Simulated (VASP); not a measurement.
# Which magnetic order does MnSb take?, part 3 of 4

Aim: compare collinear orders of MnSb. The start is a cell from a database of measured crystal structures.

VASP 6.6.1, plane waves and PAW; the level of theory is named at each step.

Still holding for the runs below: The magnetic state follows from one typed start and may not be the lowest.

So far, largest spin moment in the PAW sphere (μB): step 2 (magnetic order, 4 atoms, start order ferro, PBE, from parallel moments) 3.37; step 4 (magnetic order, 8 atoms, start order antiferro q=(0,1/2,0), PBE, from moments of both signs) 3.21; step 5 (magnetic order, 8 atoms, start order antiferro q=(0,1/2,0) (run 2), PBE, from moments of both signs) 3.34; step 6 (magnetic order, 8 atoms, start order antiferro q=(0,1/2,1/2), PBE, from moments of both signs) 3.27; step 7 (magnetic order, 8 atoms, start order antife.

The database entry behind the starting cell differs from later determinations by our own check (a about 0.5 % long), so it need not match the best structure at ambient conditions.

## 8. Spin-orbit coupling, axis [0.0, 0.0, 1.0]

This step: PBE, spin-orbit coupling, spin-polarised from a ferromagnetic start; plane waves and PAW (Mn_pv, Sb) (VASP 6.6.1).

System of this step: MnSb. It takes space group P6_3/mmc (No. 194, hexagonal). Conventional cell: a = 4.150 Å, b = 4.150 Å, c = 5.780 Å, α = 90.00°, β = 90.00°, γ = 120.00°. Nearest to Mn lie 6 Sb at 2.80 Å and 2 Mn at 2.89 Å. Nearest to Sb lie 6 Mn at 2.80 Å. Farther neighbours are not listed.

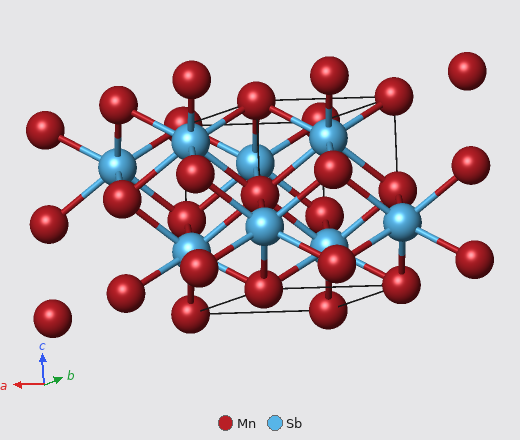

The cell of this step (manganese red, antimony blue). Bonds to atoms that aren't drawn are left out. 2×2×1 cells are drawn. Some periodic images of atoms are drawn too.

SAXIS turns the moments; symmetry is off, so that every direction uses the same k-points.

INCAR

```
SYSTEM = MnSb
PREC = Accurate
ENCUT = 350
EDIFF = 1E-07
NELM = 150
ISMEAR = -1
SIGMA = 0.15
LREAL = .FALSE.
ALGO = Normal
GGA = PE
LNONCOLLINEAR = .TRUE.
MAGMOM = 0 0 3.372 0 0 3.372 0 0 -0.13 0 0 -0.13
NBANDS = 48
GGA_COMPAT = .FALSE.
LASPH = .TRUE.
LSORBIT = .TRUE.
LORBMOM = .TRUE.
ISYM = -1
LMAXMIX = 4
LORBIT = 11
LWAVE = .FALSE.
LCHARG = .FALSE.
KPAR = 4
AMIX = 0.2
BMIX = 1E-04
AMIX_MAG = 0.8
BMIX_MAG = 1E-04
SAXIS = 0 0 1
ISIF = 0
```

POSCAR

```
MnSb
1.0
    4.1500000000      0.0000000000      0.0000000000
   -2.0750000000      3.5940054257      0.0000000000
    0.0000000000      0.0000000000      5.7800000000
Mn Sb
2 2
Direct
    0.0000000000      0.0000000000      0.0000000000
    0.0000000000      0.0000000000      0.5000000000
    0.3333333333      0.6666666667      0.2500000000
    0.6666666667      0.3333333333      0.7500000000
```

KPOINTS

```
Automatic mesh
0
Gamma
9 9 6
0 0 0
```

PAW data sets: Mn_pv and Sb (PBE family, release 64).

Started as:

```console
$ mpirun -np 4 vasp_ncl
```

Output:

```text
[... set-up lines as in an earlier step ...]
 entering main loop
       N       E                     dE             d eps       ncg     rms          rms(c)
DAV:   1     0.295096299849E+03    0.29510E+03   -0.15499E+04 55168   0.114E+03
DAV:   2    -0.559963333182E+01   -0.30070E+03   -0.28822E+03 51232   0.364E+02
DAV:   3    -0.277606778097E+02   -0.22161E+02   -0.21317E+02 59200   0.107E+02
DAV:   4    -0.284657052729E+02   -0.70503E+00   -0.70004E+00 53480   0.174E+01
DAV:   5    -0.284795040246E+02   -0.13799E-01   -0.13793E-01 56760   0.294E+00    0.146E+01
DAV:   6    -0.267807591477E+02    0.16987E+01   -0.14935E+01 57832   0.357E+01    0.856E+00
DAV:   7    -0.265758317612E+02    0.20493E+00   -0.16336E+00 54464   0.127E+01    0.560E+00
DAV:   8    -0.265776021778E+02   -0.17704E-02   -0.22516E-01 52096   0.301E+00    0.373E+00
DAV:   9    -0.265626919428E+02    0.14910E-01   -0.25669E-01 48824   0.381E+00    0.179E+00
DAV:  10    -0.265647440873E+02   -0.20521E-02   -0.16005E-01 47816   0.281E+00    0.998E-01
DAV:  11    -0.265647178062E+02    0.26281E-04   -0.22970E-02 56880   0.216E+00    0.672E-01
DAV:  12    -0.265625408716E+02    0.21769E-02   -0.13385E-01 47576   0.253E+00    0.276E-01
DAV:  13    -0.265633187191E+02   -0.77785E-03   -0.13785E-01 47080   0.202E+00    0.207E-01
DAV:  14    -0.265636259703E+02   -0.30725E-03   -0.13843E-01 46928   0.190E+00    0.160E-01
DAV:  15    -0.265634669894E+02    0.15898E-03   -0.12184E-01 47112   0.171E+00    0.140E-01
DAV:  16    -0.265630681449E+02    0.39884E-03   -0.95073E-02 46768   0.159E+00    0.142E-01
DAV:  17    -0.265617534893E+02    0.13147E-02   -0.60243E-02 46848   0.128E+00    0.113E-01
DAV:  18    -0.265601287381E+02    0.16248E-02   -0.41317E-02 46984   0.105E+00    0.734E-02
DAV:  19    -0.265603755544E+02   -0.24682E-03   -0.24419E-02 47384   0.872E-01    0.769E-02
DAV:  20    -0.265609538007E+02   -0.57825E-03   -0.38661E-02 47336   0.101E+00    0.906E-02
DAV:  21    -0.265619864912E+02   -0.10327E-02   -0.45812E-02 46952   0.117E+00    0.115E-01
DAV:  22    -0.265603196518E+02    0.16668E-02   -0.15634E-02 46824   0.682E-01    0.685E-02
DAV:  23    -0.265596432237E+02    0.67643E-03   -0.13518E-02 46904   0.616E-01    0.548E-02
DAV:  24    -0.265594023522E+02    0.24087E-03   -0.11784E-02 46800   0.588E-01    0.441E-02
DAV:  25    -0.265597584358E+02   -0.35608E-03   -0.15751E-02 46824   0.667E-01    0.561E-02
DAV:  26    -0.265596080137E+02    0.15042E-03   -0.14795E-02 46768   0.635E-01    0.476E-02
DAV:  27    -0.265592516430E+02    0.35637E-03   -0.10169E-02 46736   0.533E-01    0.381E-02
DAV:  28    -0.265591993713E+02    0.52272E-04   -0.47161E-03 47352   0.369E-01    0.346E-02
DAV:  29    -0.265590028516E+02    0.19652E-03   -0.27785E-03 47248   0.283E-01    0.204E-02
DAV:  30    -0.265589521508E+02    0.50701E-04   -0.12906E-03 47248   0.190E-01    0.165E-02
[...]
DAV:  53    -0.265588954245E+02    0.24575E-08   -0.11401E-05 42928   0.182E-02    0.145E-03
DAV:  54    -0.265588954762E+02   -0.51714E-07   -0.12977E-05 45248   0.191E-02    0.151E-03
DAV:  55    -0.265588952543E+02    0.22198E-06   -0.94579E-06 42816   0.164E-02    0.133E-03
DAV:  56    -0.265588950186E+02    0.23571E-06   -0.60578E-06 42808   0.140E-02    0.956E-04
DAV:  57    -0.265588949667E+02    0.51820E-07   -0.25459E-06 43072   0.862E-03    0.850E-04
DAV:  58    -0.265588949243E+02    0.42482E-07   -0.15810E-06 43232   0.668E-03    0.798E-04
DAV:  59    -0.265588949299E+02   -0.56316E-08   -0.15904E-06 43048   0.681E-03    0.781E-04
DAV:  60    -0.265588948964E+02    0.33500E-07   -0.17760E-06 42920   0.706E-03    0.750E-04
DAV:  61    -0.265588949151E+02   -0.18673E-07   -0.27854E-06 42944   0.896E-03    0.744E-04
DAV:  62    -0.265588948489E+02    0.66159E-07   -0.21768E-06 42848   0.802E-03    0.617E-04
DAV:  63    -0.265588948670E+02   -0.18111E-07   -0.18191E-06 42776   0.729E-03    0.611E-04
DAV:  64    -0.265588948134E+02    0.53619E-07   -0.82694E-07 42832   0.496E-03
   1 F= -.26558895E+02 E0= -.26466688E+02  d E =-.184414E+00  mag=    -0.0004     0.0000     6.6357
```

The job ended after 24 min (4 MPI ranks of Intel Xeon 6975P-C (Granite Rapids), shared host; peak memory 5.7 GiB; 1.6 h of CPU time).

Parts of OUTCAR (step 8):

```text
   k-points           NKPTS =    486   k-points in BZ     NKDIM =    486   number of bands    NBANDS=     48

   NELECT =      36.0000    total number of electrons

 E-fermi :   7.6536

 k-point     1 :       0.0000    0.0000    0.0000
  band No.  band energies     occupation
    ...
     27       5.3358      1.00000
     28       5.7757      1.00000
     29       5.8272      0.99999
     30       6.7648      0.99734
     31       7.1443      0.96755
     32       7.6657      0.47989
     33       7.6672      0.47739
     34       7.8560      0.20598
     35       7.8813      0.17971
     36       7.9293      0.13725
    ...

 POSITION                                       TOTAL-FORCE (eV/Angst)
 -----------------------------------------------------------------------------------
      0.00000      0.00000      0.00000        -0.000114     -0.000118      0.000206
      0.00000      0.00000      2.89000         0.000059     -0.000013      0.000098
     -0.00000      2.39600      1.44500         0.000044     -0.000016     -0.000110
      2.07500      1.19800      4.33500         0.000011      0.000147     -0.000194
 -----------------------------------------------------------------------------------
    total drift:                               -0.000107      0.000109      0.000653

  FREE ENERGIE OF THE ION-ELECTRON SYSTEM (eV)
  ---------------------------------------------------
  free  energy   TOTEN  =       -26.5588948134 eV

  energy  without entropy=      -26.3744805540  energy(sigma->0) =      -26.46668768

 orbital moment (x)

 # of ion     p       d       tot
 ----------------------------------------
  1        -0.000  -0.000  -0.000
  2         0.000  -0.000  -0.000
  3         0.000   0.000   0.000
  4         0.000   0.000   0.000
 ----------------------------------------
            0.000  -0.000  -0.000

 orbital moment (y)

 # of ion     p       d       tot
 ----------------------------------------
  1        -0.000   0.000  -0.000
  2         0.000  -0.000  -0.000
  3         0.000  -0.000   0.000
  4        -0.000   0.000  -0.000
 ----------------------------------------
            0.000  -0.000  -0.000

 orbital moment (z)

 # of ion     p       d       tot
 ----------------------------------------
  1        -0.001   0.034   0.033
  2        -0.001   0.034   0.033
  3        -0.002  -0.001  -0.003
  4        -0.002  -0.001  -0.003
 ----------------------------------------
           -0.006   0.068   0.061

 Spin-Orbit-Coupling matrix elements
 Ion:    1  E_soc:     -0.0290804
 Ion:    2  E_soc:     -0.0290806
 Ion:    3  E_soc:     -0.1247840
 Ion:    4  E_soc:     -0.1247845

 magnetization (x)
# of ion       s       p       d       tot
------------------------------------------
    1       -0.000  -0.000  -0.000  -0.000
    2       -0.000   0.000  -0.000  -0.000
    3       -0.000   0.000  -0.000   0.000
    4       -0.000   0.000   0.000   0.000
--------------------------------------------------
tot         -0.000   0.000  -0.000  -0.000

 magnetization (y)
# of ion       s       p       d       tot
------------------------------------------
    1       -0.000  -0.000   0.000   0.000
    2        0.000   0.000   0.000   0.000
    3       -0.000   0.000   0.000   0.000
    4        0.000  -0.000  -0.000  -0.000
--------------------------------------------------
tot         -0.000  -0.000   0.000   0.000

 magnetization (z)
# of ion       s       p       d       tot
------------------------------------------
    1        0.036   0.025   3.309   3.371
    2        0.036   0.025   3.309   3.371
    3        0.010  -0.146   0.005  -0.131
    4        0.010  -0.146   0.005  -0.131
--------------------------------------------------
tot          0.093  -0.242   6.629   6.480

[... 4 parts as in an earlier step ...]

[... 9 further parts left out ...]
```

This step gave:

```
electronic cycles                                 : 64
electrons                                         : 36
free energy (TOTEN)                               : -26.56 eV
energy at zero smearing                           : -26.47 eV
Fermi energy                                      : 7.654 eV
moment of the cell, from the last line of the log : -4.05e-4, 3.69e-5, 6.636 μB
```

Orbital moment by atom:

| atom | x (μB) | y (μB) | z (μB) | size |
| --- | --- | --- | --- | --- |
| Mn1 | 0.0000 | 0.0000 | 0.0330 | 0.0330 |
| Mn2 | 0.0000 | 0.0000 | 0.0330 | 0.0330 |
| Sb3 | 0.0000 | 0.0000 | -0.0030 | 0.0030 |
| Sb4 | 0.0000 | 0.0000 | -0.0030 | 0.0030 |

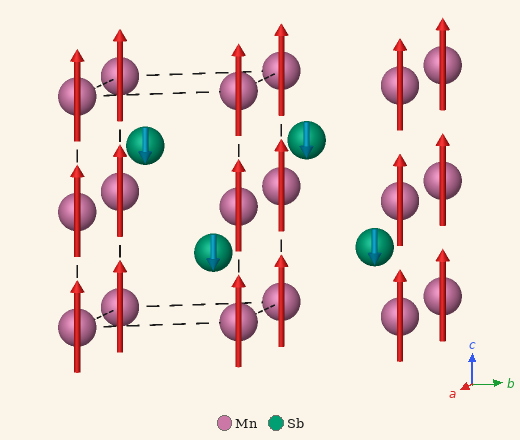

Orbital moment as arrows, the longest 0.033 μB. Each arrow also spans its atom, so small moments look longer than they are. The two directions have two colours. 1×2×1 cells are drawn. Some periodic images of atoms are drawn too.

On-site spin-orbit energy by atom:

| atom | on-site spin-orbit energy (eV) |
| --- | --- |
| Mn1 | -0.029 |
| Mn2 | -0.029 |
| Sb3 | -0.125 |
| Sb4 | -0.125 |

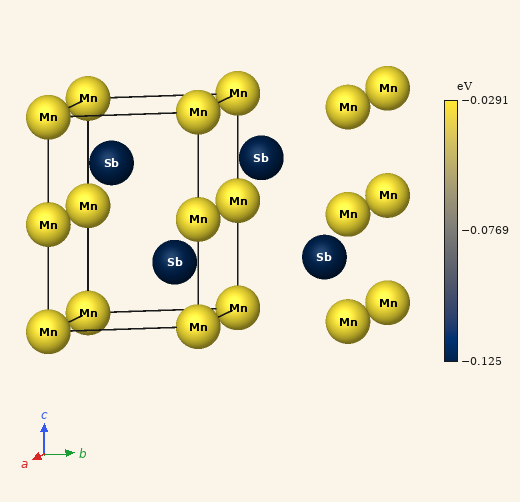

Atoms coloured by on-site spin-orbit energy. 1×2×1 cells are drawn. Some periodic images of atoms are drawn too.

Spin moments are printed in the frame of SAXIS, so no table in Cartesian axes is made from them.

Energy at zero smearing: -26.46669 eV.

(Continued in part 4 of 4.)

[Lines on the potential files, build, host, timing and source positions are cut from VASP's logs without a mark.]

[Logs are printed without paths, hosts, clocks, repeated set-up lines and the standing remarks that a program may print on its own settings, such as how far it seeks lower states.]

[Hosts, paths, dates, database ids (printed as entryN), source tags and the programs' standing remarks are cut or masked in the printed files.]

[Runs that stopped without an error message from VASP are left out.]

[In band tables of VASP the shares of atoms and orbitals are scaled to a sum of 1 inside the atoms' spheres.]
